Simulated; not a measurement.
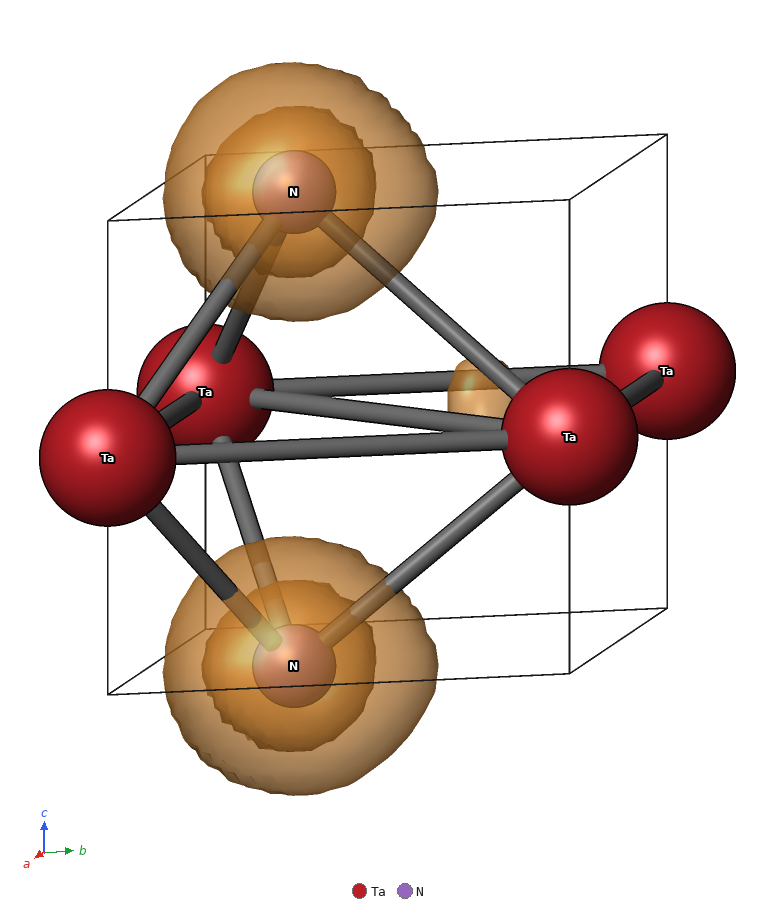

TaN. Isosurface of the electron localisation function at 0.75 (orange), seen slightly off an axis. Core shells and regions of very low density are left out. Sticks mark near contacts.

Space group P-6m2; a structure from a database of computed crystals, not necessarily the ambient phase; computed pressure about 19 GPa in this cell.

Level of theory: DFT, PBE, PAW with the program's default frozen-core files, scalar-relativistic.

In a PAW calculation such maps are meaningful between the atoms, not at the nuclei.

Question: What do the ELF domains correspond to?

Answer: At this value the surface marks out one region wrapped around N (its valence shell) and one pocket between the atoms, centred on no nucleus (multi-centre or interstitial), counted in one cell of 2 atoms. Any copies at cell faces, edges or corners count once.

Values along the shortest contacts:
Ta–N (2.20 Å): the ELF peaks at about 0.80 in the valence shell of N, 0.7 Å from its nucleus, and is about 0.20 at the midpoint: no shared electron pair shows on this line. Ta–Ta (2.85 Å): the ELF is about 0.25 at the midpoint (no localised pair shows between them).

Time and hardware: the run behind this (2 atoms in its input) took 6.5 s on one thread of Arm Neoverse V1, with a peak memory of 0.38 GiB. Launch command: `dft run input.yaml --threads 1 --pin off --max-ram 2048MiB --backend cpu --events-out ev --progress --plain --runs-dir out`. The host was shared, and the program was a development build.
